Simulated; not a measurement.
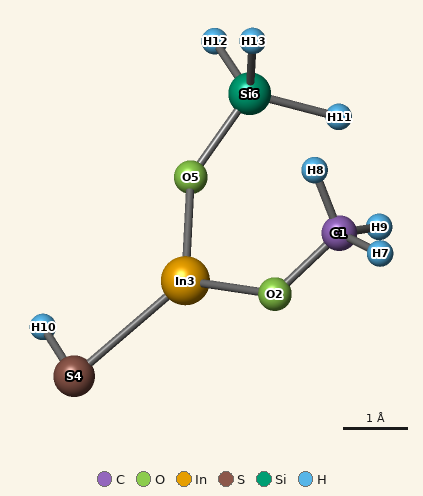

Fig. 1: The starting structure (ball-and-stick view, seen at a tilt; atoms are numbered from 1 in the order of the input). Sticks mark near contacts. Bond lengths as drawn: C–H 1.09 to 1.10 Å, C–O 1.41 Å, H–S 1.35 Å, H–Si 1.49 Å, In–O 1.97 to 1.98 Å, In–S 2.35 Å and O–Si 1.63 Å.

**Molecular dynamics of CH$_{7}$InO$_{2}$SSi (part 1 of 3)**

System: CH$_{7}$InO$_{2}$SSi.
Method: RKS revPBE-d3bjatm/def2-SVP.

The geometry comes from this level: PBE0-D4/def2-TZVP. Figures and captions count atoms from 1; the log counts them from 0 in places.

### Input file
```yaml
crystal:
  periodic: [false, false, false]
  atoms:
    - {symbol: C, position_ang: [-0.266703, -0.860098, 1.977941]}
    - {symbol: O, position_ang: [0.893322, -0.070268, 1.858333]}
    - {symbol: In, position_ang: [1.358435, 0.817495, 0.164558]}
    - {symbol: S, position_ang: [3.242230, 2.168782, -0.200420]}
    - {symbol: O, position_ang: [0.117881, 0.527942, -1.348897]}
    - {symbol: Si, position_ang: [-1.277356, -0.239761, -1.681340]}
    - {symbol: H, position_ang: [-0.293780, -1.265879, 2.994090]}
    - {symbol: H, position_ang: [-0.278423, -1.707688, 1.281020]}
    - {symbol: H, position_ang: [-1.188352, -0.284851, 1.824083]}
    - {symbol: H, position_ang: [2.887499, 2.376359, -1.481240]}
    - {symbol: H, position_ang: [-2.385642, 0.227242, -0.797845]}
    - {symbol: H, position_ang: [-1.658842, 0.025637, -3.094410]}
    - {symbol: H, position_ang: [-1.150279, -1.714902, -1.495861]}
basis:
  gaussian: {orbitals: def2-SVP}
hamiltonian: {xc: {name: revPBE}, dispersion: d3bjatm}
md: {timestep: 0.5 fs, n_steps: 50, ensemble: nvt_nose_hoover, temperature: 300, initial_velocities: maxwell_boltzmann, seed: 331}
```

Launch command:
```bash
dft run in.yaml --threads 2 --pin off --events-out ev --progress --plain --max-ram 32768MiB --backend cpu
```

### Log
```
Functional definition: revPBE
  name "revPBE"
  cite "Zhang & Yang, Phys. Rev. Lett. 80, 890 (1998) doi:10.1103/PhysRevLett.80.890"
  cite "Perdew, Burke & Ernzerhof, Phys. Rev. Lett. 77, 3865 (1996) doi:10.1103/PhysRevLett.77.3865"
  parameter kappa = 1.245
  parameter beta = 0.06672455060314922
  exchange = pbe_x(kappa = kappa, mu = beta*pi^2/3)
  correlation = pbe_c(beta = beta)
1567 factors; their error is unknown
mean field evaluation 1: about -29105.7071 eV, gradient 8.2e1 eV
mean field evaluation 2: about -28973.8717 eV, gradient 2.3e2 eV
mean field evaluation 4: about -29118.2649 eV, gradient 2.7e1 eV
mean field evaluation 8: about -29119.8803 eV, gradient 4.7e-1 eV
mean field evaluation 16: about -29119.8050 eV, gradient 2.4e-3 eV
mean field -29119.80500760 eV, -1070.1330959165 hartree, gradient 4.6e-5 eV, S^2 0.000000; 0 other end points of the search recorded, 0 dependent functions left out
the calculation of the forces begins
reference -29119.80507122 eV, -1070.1330982545 hartree; 40, 40 occupied and 99, 99 virtual orbitals, 1567 factors
md step     0: t =     0.00 fs  T =   300.0 K  F+E_penalty+E_count = -29120.49086885 eV  E_kin = 0.426558 eV  conserved = -29120.06431086 eV  (31 SCF iters)
these checks for a lower state are left out or cut short: starts, cluster_reference, orbital_swaps, neighbouring_geometries, increment
1567 factors; their error is unknown
mean field -29119.80744413 eV, -1070.1331854574 hartree, gradient 2.1e-5 eV, S^2 0.000000; 0 other end points of the search recorded, 0 dependent functions left out
the calculation of the forces begins
reference -29119.80750769 eV, -1070.1331877932 hartree; 40, 40 occupied and 99, 99 virtual orbitals, 1567 factors
md step     1: t =     0.50 fs  T =   301.6 K  F+E_penalty+E_count = -29120.49315966 eV  E_kin = 0.428837 eV  conserved = -29120.06432314 eV  (33 SCF iters)
[... from here on the SCF iterations and repeated set-up lines of each step are left out, up to the last step ...]
md step     2: t =     1.00 fs  T =   298.9 K  F+E_penalty+E_count = -29120.48921250 eV  E_kin = 0.424946 eV  conserved = -29120.06426673 eV  (33 SCF iters)
md step     3: t =     1.50 fs  T =   292.3 K  F+E_penalty+E_count = -29120.47979166 eV  E_kin = 0.415617 eV  conserved = -29120.06417444 eV  (33 SCF iters)
md step     4: t =     2.00 fs  T =   282.9 K  F+E_penalty+E_count = -29120.46625958 eV  E_kin = 0.402181 eV  conserved = -29120.06407886 eV  (33 SCF iters)
md step     5: t =     2.50 fs  T =   271.5 K  F+E_penalty+E_count = -29120.45008380 eV  E_kin = 0.386089 eV  conserved = -29120.06399691 eV  (33 SCF iters)
md step     6: t =     3.00 fs  T =   259.3 K  F+E_penalty+E_count = -29120.43257214 eV  E_kin = 0.368652 eV  conserved = -29120.06392620 eV  (34 SCF iters)
md step     7: t =     3.50 fs  T =   246.9 K  F+E_penalty+E_count = -29120.41487399 eV  E_kin = 0.351026 eV  conserved = -29120.06385877 eV  (34 SCF iters)
md step     8: t =     4.00 fs  T =   235.1 K  F+E_penalty+E_count = -29120.39808967 eV  E_kin = 0.334320 eV  conserved = -29120.06378954 eV  (33 SCF iters)
md step     9: t =     4.50 fs  T =   224.8 K  F+E_penalty+E_count = -29120.38332568 eV  E_kin = 0.319633 eV  conserved = -29120.06372437 eV  (33 SCF iters)
md step    10: t =     5.00 fs  T =   216.6 K  F+E_penalty+E_count = -29120.37160336 eV  E_kin = 0.307971 eV  conserved = -29120.06367834 eV  (33 SCF iters)
md step    11: t =     5.50 fs  T =   211.0 K  F+E_penalty+E_count = -29120.36365383 eV  E_kin = 0.300056 eV  conserved = -29120.06366265 eV  (33 SCF iters)
md step    12: t =     6.00 fs  T =   208.3 K  F+E_penalty+E_count = -29120.35973378 eV  E_kin = 0.296139 eV  conserved = -29120.06368302 eV  (33 SCF iters)
md step    13: t =     6.50 fs  T =   208.1 K  F+E_penalty+E_count = -29120.35956412 eV  E_kin = 0.295949 eV  conserved = -29120.06373035 eV  (33 SCF iters)
md step    14: t =     7.00 fs  T =   210.2 K  F+E_penalty+E_count = -29120.36247840 eV  E_kin = 0.298842 eV  conserved = -29120.06378325 eV  (33 SCF iters)
md step    15: t =     7.50 fs  T =   213.9 K  F+E_penalty+E_count = -29120.36774739 eV  E_kin = 0.304114 eV  conserved = -29120.06381705 eV  (34 SCF iters)
md step    16: t =     8.00 fs  T =   219.0 K  F+E_penalty+E_count = -29120.37494410 eV  E_kin = 0.311352 eV  conserved = -29120.06381753 eV  (34 SCF iters)
md step    17: t =     8.50 fs  T =   225.5 K  F+E_penalty+E_count = -29120.38414174 eV  E_kin = 0.320624 eV  conserved = -29120.06379148 eV  (34 SCF iters)
md step    18: t =     9.00 fs  T =   233.7 K  F+E_penalty+E_count = -29120.39577821 eV  E_kin = 0.332334 eV  conserved = -29120.06377056 eV  (32 SCF iters)
md step    19: t =     9.50 fs  T =   243.9 K  F+E_penalty+E_count = -29120.41017462 eV  E_kin = 0.346766 eV  conserved = -29120.06379365 eV  (34 SCF iters)
md step    20: t =    10.00 fs  T =   255.7 K  F+E_penalty+E_count = -29120.42695219 eV  E_kin = 0.363521 eV  conserved = -29120.06388160 eV  (34 SCF iters)
md step    21: t =    10.50 fs  T =   268.1 K  F+E_penalty+E_count = -29120.44472336 eV  E_kin = 0.381224 eV  conserved = -29120.06402021 eV  (33 SCF iters)
md step    22: t =    11.00 fs  T =   279.7 K  F+E_penalty+E_count = -29120.46131885 eV  E_kin = 0.397753 eV  conserved = -29120.06416324 eV  (33 SCF iters)
md step    23: t =    11.50 fs  T =   289.0 K  F+E_penalty+E_count = -29120.47449271 eV  E_kin = 0.410914 eV  conserved = -29120.06425698 eV  (34 SCF iters)
md step    24: t =    12.00 fs  T =   294.8 K  F+E_penalty+E_count = -29120.48273792 eV  E_kin = 0.419232 eV  conserved = -29120.06426791 eV  (33 SCF iters)
md step    25: t =    12.50 fs  T =   297.1 K  F+E_penalty+E_count = -29120.48579212 eV  E_kin = 0.422440 eV  conserved = -29120.06419885 eV  (34 SCF iters)
md step    26: t =    13.00 fs  T =   296.4 K  F+E_penalty+E_count = -29120.48461758 eV  E_kin = 0.421468 eV  conserved = -29120.06408196 eV  (34 SCF iters)
md step    27: t =    13.50 fs  T =   294.0 K  F+E_penalty+E_count = -29120.48094475 eV  E_kin = 0.418005 eV  conserved = -29120.06395794 eV  (34 SCF iters)
md step    28: t =    14.00 fs  T =   291.1 K  F+E_penalty+E_count = -29120.47665285 eV  E_kin = 0.413896 eV  conserved = -29120.06386065 eV  (34 SCF iters)
md step    29: t =    14.50 fs  T =   288.8 K  F+E_penalty+E_count = -29120.47323786 eV  E_kin = 0.410618 eV  conserved = -29120.06380916 eV  (34 SCF iters)
md step    30: t =    15.00 fs  T =   287.6 K  F+E_penalty+E_count = -29120.47149989 eV  E_kin = 0.408967 eV  conserved = -29120.06380776 eV  (34 SCF iters)
md step    31: t =    15.50 fs  T =   287.6 K  F+E_penalty+E_count = -29120.47145930 eV  E_kin = 0.408970 eV  conserved = -29120.06384999 eV  (34 SCF iters)
md step    32: t =    16.00 fs  T =   288.3 K  F+E_penalty+E_count = -29120.47244591 eV  E_kin = 0.409971 eV  conserved = -29120.06392289 eV  (34 SCF iters)
md step    33: t =    16.50 fs  T =   288.9 K  F+E_penalty+E_count = -29120.47329663 eV  E_kin = 0.410822 eV  conserved = -29120.06401141 eV  (34 SCF iters)
md step    34: t =    17.00 fs  T =   288.4 K  F+E_penalty+E_count = -29120.47260481 eV  E_kin = 0.410133 eV  conserved = -29120.06409786 eV  (34 SCF iters)
md step    35: t =    17.50 fs  T =   285.9 K  F+E_penalty+E_count = -29120.46900277 eV  E_kin = 0.406553 eV  conserved = -29120.06416490 eV  (34 SCF iters)
md step    36: t =    18.00 fs  T =   280.7 K  F+E_penalty+E_count = -29120.46145739 eV  E_kin = 0.399070 eV  conserved = -29120.06419213 eV  (34 SCF iters)
md step    37: t =    18.50 fs  T =   272.4 K  F+E_penalty+E_count = -29120.44958045 eV  E_kin = 0.387310 eV  conserved = -29120.06416389 eV  (32 SCF iters)
md step    38: t =    19.00 fs  T =   261.5 K  F+E_penalty+E_count = -29120.43388210 eV  E_kin = 0.371791 eV  conserved = -29120.06407219 eV  (34 SCF iters)
md step    39: t =    19.50 fs  T =   249.0 K  F+E_penalty+E_count = -29120.41587358 eV  E_kin = 0.354012 eV  conserved = -29120.06392809 eV  (34 SCF iters)
md step    40: t =    20.00 fs  T =   236.5 K  F+E_penalty+E_count = -29120.39788009 eV  E_kin = 0.336267 eV  conserved = -29120.06376468 eV  (34 SCF iters)
md step    41: t =    20.50 fs  T =   225.8 K  F+E_penalty+E_count = -29120.38251788 eV  E_kin = 0.321125 eV  conserved = -29120.06362824 eV  (33 SCF iters)
md step    42: t =    21.00 fs  T =   218.5 K  F+E_penalty+E_count = -29120.37196351 eV  E_kin = 0.310723 eV  conserved = -29120.06356121 eV  (34 SCF iters)
md step    43: t =    21.50 fs  T =   215.3 K  F+E_penalty+E_count = -29120.36730295 eV  E_kin = 0.306130 eV  conserved = -29120.06358136 eV  (34 SCF iters)
md step    44: t =    22.00 fs  T =   216.0 K  F+E_penalty+E_count = -29120.36826649 eV  E_kin = 0.307093 eV  conserved = -29120.06367324 eV  (34 SCF iters)
md step    45: t =    22.50 fs  T =   219.6 K  F+E_penalty+E_count = -29120.37345160 eV  E_kin = 0.312247 eV  conserved = -29120.06380085 eV  (34 SCF iters)
md step    46: t =    23.00 fs  T =   224.8 K  F+E_penalty+E_count = -29120.38084726 eV  E_kin = 0.319614 eV  conserved = -29120.06393204 eV  (34 SCF iters)
md step    47: t =    23.50 fs  T =   230.0 K  F+E_penalty+E_count = -29120.38833431 eV  E_kin = 0.327092 eV  conserved = -29120.06405027 eV  (33 SCF iters)
md step    48: t =    24.00 fs  T =   234.0 K  F+E_penalty+E_count = -29120.39397434 eV  E_kin = 0.332749 eV  conserved = -29120.06414840 eV  (34 SCF iters)
md step    49: t =    24.50 fs  T =   235.6 K  F+E_penalty+E_count = -29120.39615182 eV  E_kin = 0.334979 eV  conserved = -29120.06421694 eV  (34 SCF iters)
these checks for a lower state are left out or cut short: starts, cluster_reference, orbital_swaps, neighbouring_geometries, increment
1567 factors; their error is unknown
mean field -29119.72686211 eV, -1070.1302241228 hartree, gradient 1.1e-5 eV, S^2 0.000000; 0 other end points of the search recorded, 0 dependent functions left out
the calculation of the forces begins
reference -29119.72692624 eV, -1070.1302264795 hartree; 40, 40 occupied and 99, 99 virtual orbitals, 1567 factors
1567 factors; their error is unknown
mean field evaluation 416: about -29105.5029 eV, gradient 8.2e1 eV
mean field -29119.72686211 eV, -1070.1302241228 hartree, gradient 1.1e-5 eV, S^2 0.000000; 1 other end points of the search recorded, 0 dependent functions left out
the calculation of the forces begins
reference -29119.72692624 eV, -1070.1302264795 hartree; 40, 40 occupied and 99, 99 virtual orbitals, 1567 factors
md step    50: t =    25.00 fs  T =   234.0 K  F+E_penalty+E_count = -29120.39374979 eV  E_kin = 0.332683 eV  conserved = -29120.06423606 eV  (33 SCF iters)
```

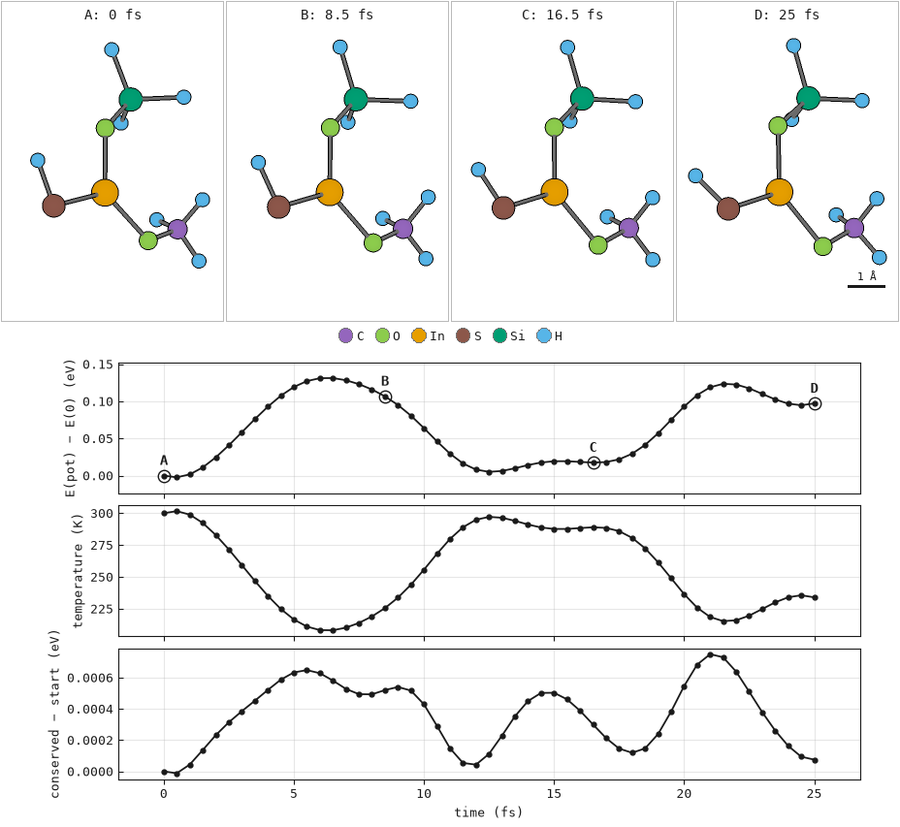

Fig. 2: Frames of the molecular dynamics (ball-and-stick, seen at a tilt) above the curves, on which the letters mark them. The trajectory kept here has 51 frames over 25 fs. The temperature starts at 300 K, ranges from 208 to 302 K and averages 260 K over the second half. The potential energy ends 0.097 eV above its first value. The conserved quantity stays within 0.00076 eV. After an unweighted best fit of the last frame on the first, the root-mean-square displacement is 0.21 Å, and H10 has moved furthest (0.45 Å).

```
Total energy: -29120.39381392 eV, -1070.1547341496 hartree
Atom 0 at    -0.254007    -0.918191     1.942072 Å, force    -0.011039     0.563065     0.744374 eV/Å
Atom 1 at     0.895122    -0.036244     2.017138 Å, force    -0.744633    -0.059831    -1.021849 eV/Å
Atom 2 at     1.348697     0.826500     0.143756 Å, force     0.238763     0.006432     0.774901 eV/Å
Atom 3 at     3.385547     2.188328    -0.155618 Å, force    -0.279910    -0.316076     0.253447 eV/Å
Atom 4 at     0.091929     0.572971    -1.425976 Å, force    -1.184119    -0.729256    -0.164444 eV/Å
Atom 5 at    -1.385317    -0.320362    -1.680741 Å, force     1.675261     0.940699    -0.351395 eV/Å
Atom 6 at    -0.352434    -1.440297     2.931030 Å, force     0.033528     0.261801    -0.172649 eV/Å
Atom 7 at    -0.126671    -1.711707     1.204490 Å, force     0.086717    -0.576266    -0.554958 eV/Å
Atom 8 at    -1.265303    -0.437752     1.724580 Å, force     0.719727     0.025063     0.172788 eV/Å
Atom 9 at     2.782081     2.938477    -1.111052 Å, force    -0.096027     0.053296    -0.210328 eV/Å
Atom 10 at    -2.499648     0.326091    -0.898536 Å, force    -0.081642    -0.246753     0.025234 eV/Å
Atom 11 at    -1.643883    -0.192887    -3.179222 Å, force    -0.126878    -0.057501     0.363139 eV/Å
Atom 12 at    -1.170914    -1.790202    -1.383323 Å, force    -0.229747     0.135327     0.141741 eV/Å
Dipole moment:    -0.231198    -0.058980    -0.105383 e Å
```

### Trajectory as extended XYZ (Å, eV, eV/Å), 35 of the 51 frames kept, from step=0 to step=50
```
13
Properties=species:S:1:pos:R:3:forces:R:3 step=0 time_fs=0.0 energy=-29120.49087 temperature=300.0
C    -0.2667   -0.8601    1.9779    0.1803   0.1560  -0.1128
O     0.8933   -0.0703    1.8583    0.2331  -0.1761   0.9348
In    1.3584    0.8175    0.1646    0.3196   0.2210  -0.0273
S     3.2422    2.1688   -0.2004    0.7475   0.3607   0.3658
O     0.1179    0.5279   -1.3489    0.6197   0.5664  -0.5442
Si   -1.2774   -0.2398   -1.6813   -0.8464  -0.4794  -0.1630
H    -0.2938   -1.2659    2.9941   -0.0493  -0.2450   0.5597
H    -0.2784   -1.7077    1.2810   -0.0772  -0.4918  -0.3416
H    -1.1884   -0.2849    1.8241   -0.5507   0.2467  -0.0614
H     2.8875    2.3764   -1.4812   -0.1447   0.0704  -0.4801
H    -2.3856    0.2272   -0.7978   -0.3011   0.0894   0.1842
H    -1.6588    0.0256   -3.0944   -0.1181   0.0452  -0.3353
H    -1.1503   -1.7149   -1.4959   -0.0127  -0.3635   0.0213
13
Properties=species:S:1:pos:R:3:forces:R:3 step=1 time_fs=0.5 energy=-29120.49316 temperature=301.6
C    -0.2629   -0.8615    1.9766   -0.2403   0.3682   0.0644
O     0.8925   -0.0693    1.8614    0.2863  -0.1723   0.8844
In    1.3580    0.8177    0.1638    0.3199   0.2052   0.0112
S     3.2451    2.1689   -0.1993    0.7460   0.3057   0.5042
O     0.1143    0.5263   -1.3488    0.7820   0.6567  -0.4961
Si   -1.2761   -0.2393   -1.6816   -1.1325  -0.6318  -0.0453
H    -0.3036   -1.2721    2.9952    0.0000  -0.1739   0.4337
H    -0.2849   -1.7048    1.2815   -0.0175  -0.6001  -0.4492
H    -1.1941   -0.2826    1.8198   -0.2830   0.0935  -0.0077
H     2.8745    2.3827   -1.4688   -0.1741   0.1094  -0.6305
H    -2.3943    0.2238   -0.7934   -0.1826   0.0663   0.0941
H    -1.6656    0.0184   -3.0925   -0.1034   0.0550  -0.3588
H    -1.1550   -1.7186   -1.4849   -0.0008  -0.2818  -0.0044
```

The run behind this (13 atoms in its input) needed 2.4 min of wall time on 2 threads of AMD EPYC 7R13. The host was shared with other jobs. The program was a development build.
